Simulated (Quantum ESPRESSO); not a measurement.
## GaN (4H polytype, cell built by hand): band edges, effective masses and transport

How do electrons and holes move in GaN (4H polytype, cell built by hand)? Find the band edges, their curvature and the transport coefficients against doping.

Main program and level: Quantum ESPRESSO 7.5; DFT PBEsol, scalar-relativistic, plane waves, GBRV ultrasoft pseudopotentials.

**Measured values to reproduce.**

“Vacancy defect in bulk and at (10overline10) surface of GaN: A combined first-principles theoretical and experimental analysis” (2017, arxiv:1710.05670) quotes from earlier work for GaN, wurtzite (bulk w-GaN, literature): lattice constant a (a, Expt. column of Table I) 3.189 Å.

For GaN, wurtzite (literature experimental value, sample not described, 2 K), “On the origin of Blue Luminescence in Mg doped GaN” (2017, arxiv:1708.04036) quotes earlier work: band gap (band gap at 2 K) 3.51 eV [Literature value quoted for comparison without method or sample details; may be an …].

“Temperature dependent photon emission spectra of free excitons in phonon field of GaN” (2005, arxiv:cond-mat/0501724) quotes from earlier work for GaN, wurtzite (literature value used as model input): effective mass (electron effective mass, quoted measured value) 0.2 m0 [literature value quoted in passing as well measured; method, direction and temperature …].

Report form: the programs' logs are mostly left out.

### 1. Set-up

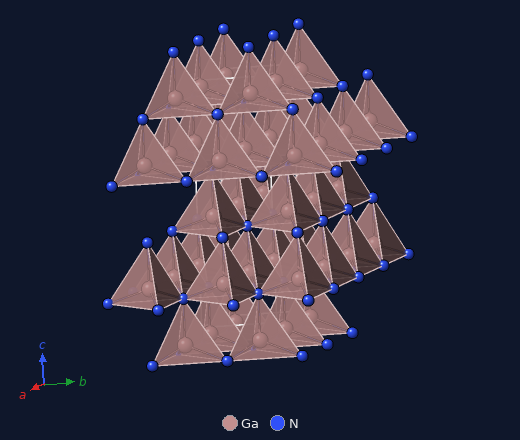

The cell as given, slightly off an axis (gallium pink, nitrogen blue). 3×2×1 cells are drawn. Some periodic images of atoms are drawn too.

### 2. A first look on a coarse mesh

A cheap first run: it tells metal from semiconductor and sets the mesh and the occupations of what follows.

The input, probe.in:

```
&CONTROL
  calculation = 'scf'
  prefix      = 'x'
  outdir      = './tmp'
  pseudo_dir  = './pseudo'
  tprnfor     = .true.
  tstress     = .true.
  verbosity   = 'high'
/
&SYSTEM
  ibrav       = 0
  nat         = 8
  ntyp        = 2
  ecutwfc     = 45.0
  ecutrho     = 270.0
  occupations = 'smearing'
  smearing    = 'gaussian'
  degauss     = 0.01
/
&ELECTRONS
  conv_thr         = 1.0d-07
  mixing_beta      = 0.7
  electron_maxstep = 100
/
ATOMIC_SPECIES
 Ga     69.7230  Ga.upf
 N      14.0070  N.upf
CELL_PARAMETERS angstrom
     3.189000000    0.000000000    0.000000000
    -1.594500000    2.761755000    0.000000000
     0.000000000    0.000000000   10.415230000
ATOMIC_POSITIONS crystal
 Ga     0.666667000   0.333333000   0.000000000
 Ga     0.000000000   0.000000000   0.250000000
 Ga     0.333333000   0.666667000   0.500000000
 Ga     0.000000000   0.000000000   0.750000000
 N      0.666667000   0.333333000   0.187500000
 N      0.000000000   0.000000000   0.437500000
 N      0.333333000   0.666667000   0.687500000
 N      0.000000000   0.000000000   0.937500000
K_POINTS automatic
 6 6 2 0 0 0
```

On the command line:

```bash
OMP_NUM_THREADS=1 mpirun -n 4 pw.x -nk 4 -in probe.in > probe.out
```

Elapsed: 18 s, on 4 MPI ranks of Arm Neoverse V1, shared host; peak memory 0.12 GiB; 72 s of CPU time.

A gap read on the k-mesh alone can miss the band edges.

This step gave:

```
free energy                  : -23683.1163 eV
energy per atom              : -2960.3895 eV
volume per atom              : 11.47 Å³
pressure                     : -1.930 GPa
gap on the ground-state mesh : 1.744 eV
```

Force by atom:

```tsv
atom	x (eV/Å)	y (eV/Å)	z (eV/Å)	size
Ga1	0.0000	0.0000	0.0012	0.0012
Ga2	0.0000	0.0000	-0.0762	0.0762
Ga3	0.0000	0.0000	0.0012	0.0012
Ga4	0.0000	0.0000	-0.0762	0.0762
N5	0.0000	0.0000	0.0536	0.0536
N6	0.0000	0.0000	0.0214	0.0214
N7	0.0000	0.0000	0.0536	0.0536
N8	0.0000	0.0000	0.0214	0.0214
```

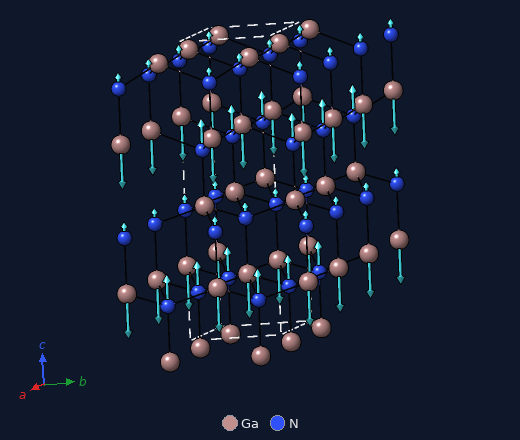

Force as arrows, the longest 0.0762 eV/Å. 3×2×1 cells are drawn. Some periodic images of atoms are drawn too.

The cell starts stretched (-1.9 GPa), and the mesh shows a gap of 1.74 eV.

### 3. Relaxation

Band edges move by tens of meV for each per cent of volume, so cell and ions are relaxed before anything is read from the bands.

The input, relax.in:

```
&CONTROL
  calculation   = 'vc-relax'
  prefix        = 'x'
  outdir        = './tmp'
  pseudo_dir    = './pseudo'
  tprnfor       = .true.
  tstress       = .true.
  forc_conv_thr = 2.0d-05
  etot_conv_thr = 1.0d-07
  nstep         = 40
/
&SYSTEM
  ibrav       = 0
  nat         = 8
  ntyp        = 2
  ecutwfc     = 45.0
  ecutrho     = 270.0
  occupations = 'fixed'
  nbnd        = 50
/
&ELECTRONS
  conv_thr         = 1.0d-11
  mixing_beta      = 0.7
  electron_maxstep = 100
/
&IONS
/
&CELL
  press_conv_thr = 0.1
/
ATOMIC_SPECIES
 Ga     69.7230  Ga.upf
 N      14.0070  N.upf
CELL_PARAMETERS angstrom
     3.189000000    0.000000000    0.000000000
    -1.594500000    2.761755000    0.000000000
     0.000000000    0.000000000   10.415230000
ATOMIC_POSITIONS crystal
 Ga     0.666667000   0.333333000   0.000000000
 Ga     0.000000000   0.000000000   0.250000000
 Ga     0.333333000   0.666667000   0.500000000
 Ga     0.000000000   0.000000000   0.750000000
 N      0.666667000   0.333333000   0.187500000
 N      0.000000000   0.000000000   0.437500000
 N      0.333333000   0.666667000   0.687500000
 N      0.000000000   0.000000000   0.937500000
K_POINTS automatic
 9 9 4 0 0 0
```

On the command line:

```bash
OMP_NUM_THREADS=1 mpirun -n 4 pw.x -nk 4 -in relax.in > relax.out
```

Wall time 4.1 min (4 MPI ranks); peak memory 0.13 GiB.

Relaxation path:

```tsv
step	energy less that of the first step (eV)	largest force (eV/Å)	volume (Å³)
1	0.0000	0.0748	91.73
2	-0.0054	0.0345	90.88
3	-0.0054	0.0184	90.84
4	-0.0055	0.0057	90.83
5	-0.0055	0.0036	90.84
6	-0.0055	0.0010	90.85
7	-0.0055	0.0006	90.85
8	-0.0055	0.0003	90.85
9	-0.0010	0.0003	90.85
```

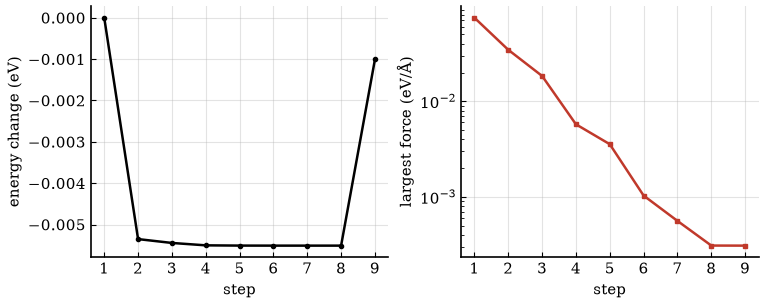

Energy and largest force along the relaxation.

```tsv
conventional cell, symmetrised	before	after	change
a (Å)	3.189	3.180	-0.3 %
b (Å)	3.189	3.180	-0.3 %
c (Å)	10.415	10.374	-0.4 %
volume (Å³/atom)	11.47	11.36	-1.0 %
```

The relaxed structure:

```cif
data_structure
_symmetry_space_group_name_H-M 'P 1'
_symmetry_Int_Tables_number 1
_cell_length_a 3.1799
_cell_length_b 3.1799
_cell_length_c 10.3744
_cell_angle_alpha 90.000
_cell_angle_beta 90.000
_cell_angle_gamma 120.000
_cell_volume 90.85
loop_
_atom_site_label
_atom_site_type_symbol
_atom_site_fract_x
_atom_site_fract_y
_atom_site_fract_z
_atom_site_occupancy
Ga1 Ga 0.66667 0.33333 0.99994 1
Ga2 Ga 0.00000 0.00000 0.24967 1
Ga3 Ga 0.33333 0.66667 0.49994 1
Ga4 Ga 0.00000 0.00000 0.74967 1
N5 N 0.66667 0.33333 0.18777 1
N6 N 0.00000 0.00000 0.43761 1
N7 N 0.33333 0.66667 0.68777 1
N8 N 0.00000 0.00000 0.93761 1
```

Numbers from this step:

* free energy: -23683.1273 eV
* energy per atom: -2960.3909 eV
* volume per atom: 11.36 Å³
* pressure: -0.02167 GPa
* gap on the ground-state mesh: 1.816 eV

The cell shrank by 1.0 % in volume.

### 4. Ground state

The self-consistent density of the unstrained cell, on which its band runs build.

The input, scf.in:

```
&CONTROL
  calculation = 'scf'
  prefix      = 'x'
  outdir      = './tmp'
  pseudo_dir  = './pseudo'
  tprnfor     = .true.
  tstress     = .true.
/
&SYSTEM
  ibrav       = 0
  nat         = 8
  ntyp        = 2
  ecutwfc     = 45.0
  ecutrho     = 270.0
  occupations = 'fixed'
  nbnd        = 50
/
&ELECTRONS
  conv_thr         = 1.0d-12
  mixing_beta      = 0.7
  electron_maxstep = 100
/
ATOMIC_SPECIES
 Ga     69.7230  Ga.upf
 N      14.0070  N.upf
CELL_PARAMETERS angstrom
     3.179877514    0.000000000    0.000000000
    -1.589938757    2.753854708    0.000000000
     0.000000000    0.000000000   10.374383740
ATOMIC_POSITIONS crystal
 Ga     0.666666667   0.333333333  -0.000055370
 Ga     0.000000000   0.000000000   0.249673465
 Ga     0.333333333   0.666666667   0.499944630
 Ga     0.000000000   0.000000000   0.749673465
 N      0.666666667   0.333333333   0.187770782
 N      0.000000000   0.000000000   0.437611123
 N      0.333333333   0.666666667   0.687770782
 N      0.000000000   0.000000000   0.937611123
K_POINTS automatic
 9 9 4 0 0 0
```

On the command line:

```bash
OMP_NUM_THREADS=1 mpirun -n 4 pw.x -nk 4 -in scf.in > scf.out
```

It took 44 s on 4 MPI ranks; peak memory 0.13 GiB.

This step gave:

* pressure: -0.02267 GPa

At this level the gap is 1.82 eV on the k-mesh of the self-consistent run, which can miss the band edges.

### 5. Band mesh and path

A mesh of 18×18×6 points at fixed density shows where the extrema lie and feeds the interpolation.

nscf.in, as its differences from scf.in of step 4:

```diff
@@ -1,3 +1,4 @@
 &CONTROL
-  calculation = 'scf'
+  verbosity = 'high'
+  calculation = 'nscf'
   prefix      = 'x'
@@ -5,6 +6,5 @@
   pseudo_dir  = './pseudo'
-  tprnfor     = .true.
-  tstress     = .true.
 /
 &SYSTEM
+  nbnd = 62
   ibrav       = 0
@@ -15,5 +15,6 @@
   occupations = 'fixed'
-  nbnd        = 50
 /
 &ELECTRONS
+  diago_full_acc = .true.
+  diago_thr_init = 1.0d-9
   conv_thr         = 1.0d-12
@@ -39,2 +40,2 @@
 K_POINTS automatic
- 9 9 4 0 0 0
+ 18 18 6 0 0 0
```

On the command line:

```bash
OMP_NUM_THREADS=1 mpirun -n 4 pw.x -nk 4 -in nscf.in > nscf.out
```

It took 1.8 min on 4 MPI ranks; peak memory 0.09 GiB.

Numbers from this step:

```
gap on the band mesh : 1.816 eV
```

### 6. Bands along a path

Eigenvalues along a path through the zone show the dispersion between the points of the mesh.

A path through the symmetry points, for the eye.

bands.in, as its differences from nscf.in of step 5:

```diff
@@ -2,3 +2,3 @@
   verbosity = 'high'
-  calculation = 'nscf'
+  calculation = 'bands'
   prefix      = 'x'
@@ -39,3 +39,12 @@
  N      0.000000000   0.000000000   0.937611123
-K_POINTS automatic
- 18 18 6 0 0 0
+K_POINTS crystal
+ 75
+   0.000000000  0.000000000  0.000000000 1
+   0.062500000  0.000000000  0.000000000 1
+   0.125000000  0.000000000  0.000000000 1
+   0.187500000  0.000000000  0.000000000 1
+   0.250000000  0.000000000  0.000000000 1
+   0.312500000  0.000000000  0.000000000 1
+   0.375000000  0.000000000  0.000000000 1
+   0.437500000  0.000000000  0.000000000 1
+      [... 67 more points cut here ...]
```

On the command line:

```bash
OMP_NUM_THREADS=1 mpirun -n 4 pw.x -nk 4 -in bands.in > bands.out
```

The job ended after 55 s (4 MPI ranks; peak memory 0.09 GiB).

Electronic bands along the path, in eV, zero at the Fermi or highest occupied level of the dense run; v1 is the highest filled band, c1 the lowest empty one:

```tsv
point	v4	v3	v2	v1	c1	c2	c3	c4
Γ	-0.52	-0.02	0.00	0.00	1.82	3.99	4.30	4.41
M	-1.95	-1.90	-1.31	-1.00	3.67	3.98	5.28	5.67
K	-3.05	-2.21	-2.21	-1.52	5.85	5.85	6.35	6.79
Γ	-0.52	-0.02	0.00	0.00	1.82	3.99	4.30	4.41
A	-0.16	-0.16	-0.16	-0.16	2.98	2.98	4.44	4.44
L	-1.92	-1.92	-1.30	-1.30	4.29	4.29	5.08	5.08
H	-2.24	-2.24	-1.97	-1.97	5.41	5.41	7.15	7.15
A	-0.16	-0.16	-0.16	-0.16	2.98	2.98	4.44	4.44
jump to L	-1.92	-1.92	-1.30	-1.30	4.29	4.29	5.08	5.08
M	-1.95	-1.90	-1.31	-1.00	3.67	3.98	5.28	5.67
jump to H	-2.24	-2.24	-1.97	-1.97	5.41	5.41	7.15	7.15
K	-3.05	-2.21	-2.21	-1.52	5.85	5.85	6.35	6.79
```

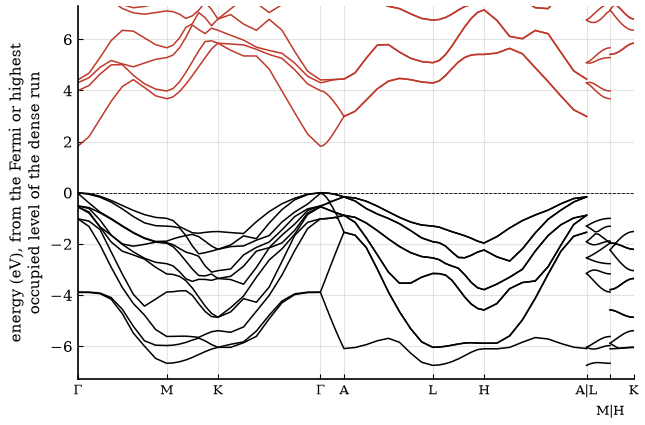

Electronic bands along the path; lines of filled and empty bands in two colours.

The path shows a direct gap of 1.82 eV (valence top at Γ, conduction bottom at Γ).

### 7. Effective masses

Central differences along 13 directions give the curvature at each extremum. Two step lengths are used, which the caption names.

bands.in, as its differences from that of step 6:

```diff
@@ -40,11 +40,11 @@
 K_POINTS crystal
- 75
+ 106
    0.000000000  0.000000000  0.000000000 1
-   0.062500000  0.000000000  0.000000000 1
-   0.125000000  0.000000000  0.000000000 1
-   0.187500000  0.000000000  0.000000000 1
-   0.250000000  0.000000000  0.000000000 1
-   0.312500000  0.000000000  0.000000000 1
-   0.375000000  0.000000000  0.000000000 1
-   0.437500000  0.000000000  0.000000000 1
-      [... 67 more points cut here ...]
+   0.004048746 -0.002024373  0.000000000 1
+   0.000000000  0.003506317  0.000000000 1
+   0.000000000  0.000000000  0.013209076 1
+   0.002862896  0.001047893  0.000000000 1
+   0.002862896 -0.003910788  0.000000000 1
+   0.002862896 -0.001431448  0.009340227 1
+   0.002862896 -0.001431448 -0.009340227 1
+      [... 98 more points cut here ...]
```

Wall time 76 s (4 MPI ranks); peak memory 0.09 GiB; 5 min of CPU time.

This step gave:

- gap: 1.816 eV
- least direct gap at the extrema: 1.816 eV

Principal masses from central differences at 0.008 and 0.03 1/Å; none where several bands meet, where no mass tensor could be fitted or where the gap at the point is too small for a parabola; 0.04 and 0.08 1/Å away from Γ, extrapolated to zero step, since the plane-wave count jumps with k. Band extrema:

```tsv
band	point	k1	k2	k3	valleys in the zone	degeneracy	E - E_VBM (eV)	direct gap there (eV)	m1 (m_e)	m2 (m_e)	m3 (m_e)	DOS mass of one valley (m_e)	conductivity mass (m_e)	non-parabolicity (1/eV)
conduction	Γ	0	0	0	1	1	1.816	1.816	0.158	0.166	0.166	0.163	0.163	-
valence	Γ	0	0	0	1	2	0	1.816	-	-	-	-	-	-
```

Cartesian directions of the cell. Directional masses, by row:

```tsv
band	point	branch from the edge	offset from the edge (eV)	m along 100 (m_e)	m along 010 (m_e)	m along 001 (m_e)	m along 110 (m_e)	m along 101 (m_e)	m along 011 (m_e)	m along 111 (m_e)
conduction	Γ	1	0	0.166	0.166	0.158	0.166	0.162	0.162	0.163
valence	Γ	1	0	2.21	2.24	2	2.23	2.1	2.11	2.15
valence	Γ	2	0	0.158	0.158	2	0.158	0.3	0.3	0.232
valence	Γ	3	0.0235	1.01	1.01	0.137	1.01	0.247	0.247	0.342
```

The band alignment (eV, zero at the valence-band maximum):

```tsv
	energy (eV)
conduction Γ	1.82
valence Γ	0.00
valence Γ	0.00
valence Γ	-0.02
```

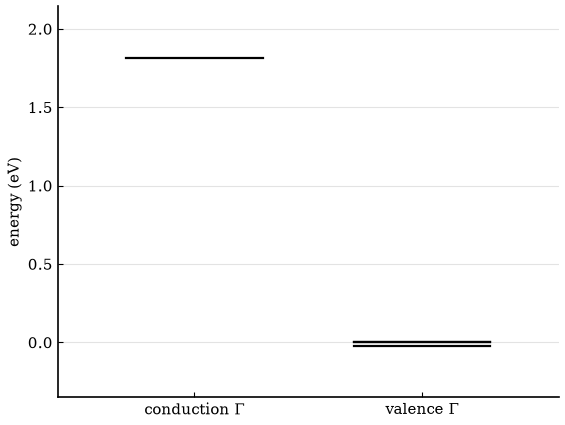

Band alignment.

The refined gap is 1.816 eV, within a few meV of the value on the ground-state mesh.

[end of part 1 of 2]

[Launcher and loader lines and one remark on files are left out of these logs.]

[Logs are printed without paths, hosts, clocks, repeated set-up lines and the standing remarks that a program may print on its own settings, such as how far it seeks lower states.]

[Hosts, paths, dates, database ids (printed as entryN), source tags and the programs' standing remarks are cut or masked in the printed files.]
